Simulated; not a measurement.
# KTaO3: what the settings do to the optical spectrum

Aim: to see which settings the spectrum of KTaO3 depends on, and what each costs.

Method: DFT, PBE, plane-wave PAW, default files, scalar-relativistic, independent-particle optical response without local fields.

## (1) The structure

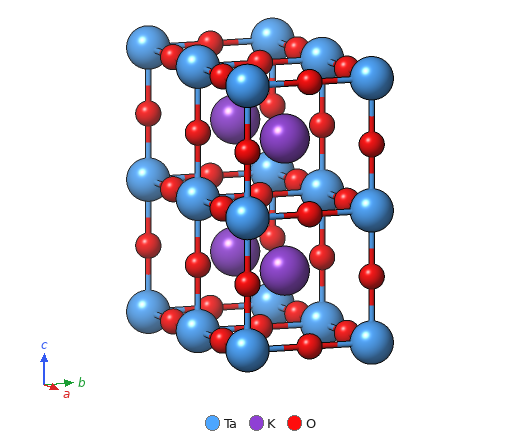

The cell as given, slightly off an axis (tantalum blue, potassium purple, oxygen red). 2×1×2 cells are drawn. Some periodic images of atoms are drawn too.

## (2) Spectrum

The spectrum is a sum over vertical transitions between filled and empty bands at the fixed density, so many empty bands are needed.

Input file input.yaml:

```yaml
crystal:
  lattice:
    - [3.9883, 0.0, 0.0]
    - [0.0, 3.9883, 0.0]
    - [0.0, 0.0, 3.9883]
  atoms:
    - { symbol: Ta, position: [0.0, 0.0, 0.0] }
    - { symbol: K, position: [0.5, 0.5, 0.5] }
    - { symbol: O, position: [0.0, 0.0, 0.5] }
    - { symbol: O, position: [0.0, 0.5, 0.0] }
    - { symbol: O, position: [0.5, 0.0, 0.0] }
kpoints:
  mp_grid: { grid: [6, 6, 6] }
scf:
  occupations: { method: fixed }
hamiltonian:
  xc: pbe
  pseudopotentials: { kind: paw }
output:
  optics:
    e_range: [0, 20]
    de: 0.05
    sigma: 0.1
    nscf_kmesh: { grid: [6, 6, 6] }
    bands: { spectra_wanted_up_to: 20 }
```

Started as:

```
$ dft run input.yaml --threads 4 --pin off --max-ram 8192MiB --backend cpu --events-out ev --progress --plain --runs-dir out
```

Numbers of over 12 decimals in the logs are rounded to 6 here.

Output:

```text
[...]
Crystal: 5 atoms, lattice volume = 63.440 Å³
Basis set: ecut = 420 eV, 1237 PW (Γ)
Bands: 25, of which v1, the nominal top of the filled ones, is band 20 counted from 1 (19 counted from 0)
[...]
Space group: Pm-3m (ITA 221), of the structure as read, at distance tolerance 4.0e-5 Å
k-points: 20 of 216
[...]
preconditioner: auto → Resta (q_TF=auto, 2.526 Å⁻¹)  ε∞=4.7  [insulator: Δε(μ)=2.213 eV  Ē_g=13.247 eV  n_scr=18 (ndim 8)  ℏωp=25.5 eV  f_vac=0.012  ε∞_Penn≈4.7]
[...]
SCF 1 converged in 8 iterations: F = -13178.201155 eV  dr2 = 4.49e-13
[...]
SCF converged after 8 iterations
Free energy (F): -13178.201155 eV
[...]
Fermi energy:    8.789519 eV
[...]
(head of the table of spectra)
# eps_inf(xx yy zz) = 5.460832 5.460832 5.460832
# eps_inf_bands = all
# eps_inf_summed_bands(xx yy zz) = 5.396491 5.396491 5.396491
# eps_inf_completed(xx yy zz) = 5.460832 5.460832 5.460832
# k_sum = mesh_cells
# eps2_relative_error = 0.0020
# eps_inf_relative_error = 0.0040
# f_sum_n_eff(xx yy zz) = 28.159726 28.159726 28.159726 of n_electrons = 40.000000
# f_sum_n_eff_momentum_only(xx yy zz) = 25.968995 25.968995 25.968995
# n_bands = 54
# n_bands_set_by = photon_energy
# valid_up_to_ev = 30.185553
# evaluated_top_ev = 102.200000
# all_electron_strengths = true
# band_completion = completed
# lanczos_steps = 6
# wanted_up_to_ev = 20.000000
# change_inside_cells = 0.0011 (estimated)
```

Run time: 6.5 s. Hardware: 4 threads of Intel Xeon Platinum 8488C (Sapphire Rapids), shared host; peak memory 0.78 GiB.

Numbers from this step:

- electronic dielectric constant ε∞, mean over x, y and z (by symmetry where fewer were run): 5.461
- absorption onset, first axis (α over 10⁴ cm⁻¹, or the direct gap if that lies higher): 2.832 eV
- main peak of Im epsilon, first axis: 6.103 eV
- centre of weight of the strongest loss peak in the window: 6.725 eV
- photocurrent from vertical transitions in a film 500 nm thick on a perfect mirror (two passes), AM1.5G, no front reflection, all carriers collected: 2.773 mA/cm²
- least direct gap on the mesh: 2.832 eV
- bands summed: 54
- spectra valid up to: 30.19 eV
- program's estimate of the k-sum error in Im epsilon: 0.2 %
- electrons in the f-sum: 28.16

The Im ε, any direction by photon energy; read off at these points:

```csv
photon energy (eV),"Im ε, any direction"
2.0,0
3.0,1.19
4.0,4.86
5.0,5.47
6.0,6.57
7.0,0.254
8.0,2.33
9.0,3.70
9.4,5.83
10.0,5.13
11.0,2.59
12.0,2.15
13.0,2.18
13.3,2.57
14.0,1.82
15.0,1.13
16.0,1.13
16.6,1.72
17.0,1.32
18.0,1.16
19.0,1.13
20.0,2.17
```

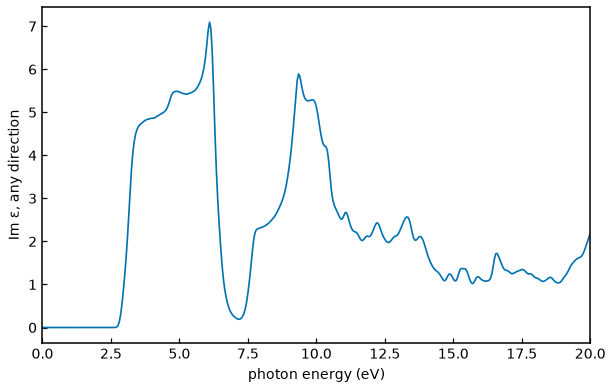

Im ε, any direction against photon energy.

The most distinct maxima of the Im ε, any direction lie at 6.10 and 9.35 eV, the highest at 6.1 eV. 

## (3) Spin-orbit coupling

Does spin-orbit coupling matter here? It needs spinor wave functions, so it costs several times more.

This step: DFT, PBE, plane-wave PAW, default files, with spin-orbit coupling, independent-particle optical response without local fields.

input.yaml: that of step 2 with these lines changed.

```diff
@@ -17,3 +17,6 @@
   xc: pbe
-  pseudopotentials: { kind: paw }
+  pseudopotentials: { kind: paw_fr }
+magnetization:
+  noncollinear: true
+  spin_orbit: true
 output:
```

Output:

```text
[...]
Crystal: 5 atoms, lattice volume = 63.440 Å³
Basis set: ecut = 420 eV, 1237 PW (Γ)
Bands: 50, of which v1, the nominal top of the filled ones, is band 40 counted from 1 (39 counted from 0)
[...]
k-points: 20 of 216
[...]
SCF 1 converged in 10 iterations: F = -13200.772715 eV  dr2 = 7.80e-12
[...]
SCF converged after 10 iterations
Magnetization: |M| = 0.0000 μB,  M = (+0.0000, +0.0000, +0.0000) μB
[...]
Free energy (F): -13200.772715 eV
[...]
Fermi energy:    8.792818 eV
[...]
(head of the table of spectra)
# eps_inf(xx yy zz) = 5.465767 5.465767 5.465767
# eps_inf_bands = all
# eps_inf_summed_bands(xx yy zz) = 5.400351 5.400351 5.400351
# eps_inf_completed(xx yy zz) = 5.465767 5.465767 5.465767
# k_sum = mesh_cells
# eps2_relative_error = 0.0017
# eps_inf_relative_error = 0.0040
# f_sum_n_eff(xx yy zz) = 28.083962 28.083962 28.083962 of n_electrons = 40.000000
# f_sum_n_eff_momentum_only(xx yy zz) = 25.940963 25.940963 25.940963
# n_bands = 107
# n_bands_set_by = photon_energy
# valid_up_to_ev = 30.185317
# evaluated_top_ev = 102.250000
# all_electron_strengths = true
# band_completion = completed
# lanczos_steps = 6
# wanted_up_to_ev = 20.000000
# change_inside_cells = 0.0009 (estimated)
```

Wall time 46 s (4 threads); peak memory 1.8 GiB; 3 min of CPU time.

Read-outs, printed or worked out from the files:

| Item | Value |
| --- | --- |
| electronic dielectric constant ε∞, mean over x, y and z (by symmetry where fewer were run) | 5.466 |
| absorption onset, first axis (α over 10⁴ cm⁻¹, or the direct gap if that lies higher) | 2.718 eV |
| main peak of Im epsilon, first axis | 6.139 eV |
| centre of weight of the strongest loss peak in the window | 6.752 eV |
| photocurrent from vertical transitions in a film 500 nm thick on a perfect mirror (two passes), AM1.5G, no front reflection, all carriers collected | 3.985 mA/cm² |
| least direct gap on the mesh | 2.633 eV |
| bands summed | 107 |
| program's estimate of the k-sum error in Im epsilon | 0.17 % |
| electrons in the f-sum | 28.08 |

The Im ε has structure finer than the step of the table below, so its rows give means over 2 eV, whole bins alone (the curve runs from 0 to 20 eV). Peaks (eV: height): base run 6.1: 7.10, 9.3: 5.89; spin-orbit coupling 6.2: 6.39, 9.4: 5.44.

The runs together. Im ε against photon energy; means over each step:

| photon energy (eV) | base run | spin-orbit coupling |
| --- | --- | --- |
| 2 | 0.0604 | 0.104 |
| 4 | 4.61 | 4.60 |
| 6 | 4.26 | 4.24 |
| 8 | 1.91 | 1.87 |
| 10 | 4.38 | 4.34 |
| 12 | 2.21 | 2.24 |
| 14 | 1.77 | 1.78 |
| 16 | 1.26 | 1.27 |
| 18 | 1.19 | 1.18 |

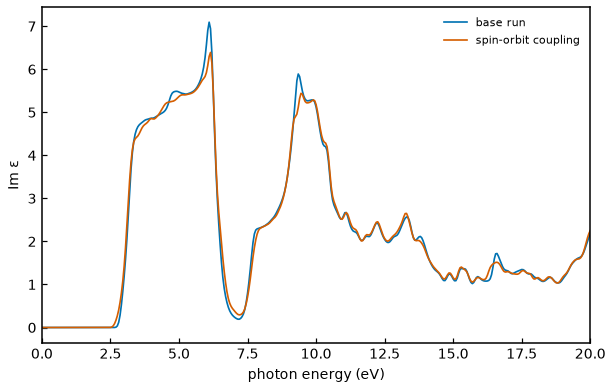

Im ε against photon energy.

ε∞ hardly moves (5.461 to 5.466), the least direct gap goes from 2.83 to 2.63 eV, the onset goes from 2.83 to 2.72 eV and the main peak goes from 6.10 to 6.14 eV, at 7.1 times the base run's time.

## (4) Results

```yaml
electronic_dielectric_constant_eps_infinity_mean_over_x_y_and_z_by_symmetry_where_fewer_were_run_independent_particles: 5.46
absorption_onset_first_axis_alpha_over_1e4_cm_minus1_or_the_direct_gap_if_that_lies_higher: 2.83 eV
main_peak_of_im_epsilon_first_axis: 6.10 eV
centre_of_weight_of_the_strongest_loss_peak_in_the_window_first_axis: 6.72 eV
photocurrent_from_vertical_transitions_in_a_film_500_nm_thick_on_a_perfect_mirror_two_passes_am1p5g_no_front_reflection_all_carriers_collected: 2.77 mA/cm²
```

ε∞ changes by under 1 % in “spin-orbit coupling”. Absorption passes 10⁴ cm⁻¹ from the direct gap on, 2.83 eV, inside the visible range. Excitons and phonon-assisted transitions are missing, and so are local fields; PBE gaps are as a rule too small, which pulls the onset down and ε∞ up. In the base run ε includes the program's bounded estimate of what the bands above those summed add. Spin-orbit coupling is left out of the base run although heavy atoms are present.

[Logs are printed without paths, hosts, clocks, repeated set-up lines and the standing remarks that a program may print on its own settings, such as how far it seeks lower states.]

[Hosts, paths, dates, database ids (printed as entryN), source tags and the programs' standing remarks are cut or masked in the printed files.]
